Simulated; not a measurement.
# Electron bands of CaHBr

A single layer of CaHBr with a square cell, 5.2 Å from its lowest to its highest nuclei, a = 3.730 Å in the plane. The plot shows bands calculated with the PBEsol functional (a plane-wave cutoff of 420 eV and 6 × 6 × 1 k-points). Dots are the computed points. Zero is the top of the valence band.

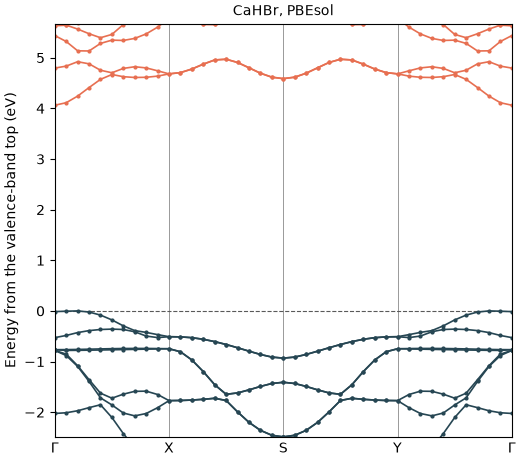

Along this path the valence-band top lies between Γ and X (about 20 % of the way from Γ) and the conduction-band bottom at Γ. The gap between them is 4.06 eV and indirect; the smallest vertical gap is 4.08 eV, at Γ. PBEsol as a rule gives too small a gap, so the measured one is probably larger. Spin–orbit coupling isn't included.

Measured cost: 2.8 s on 8 threads of Arm Neoverse V2, shared host (SCF and bands, PBEsol, CaHBr, 6 atoms, k-mesh 6×6×1, cutoff 420 eV).
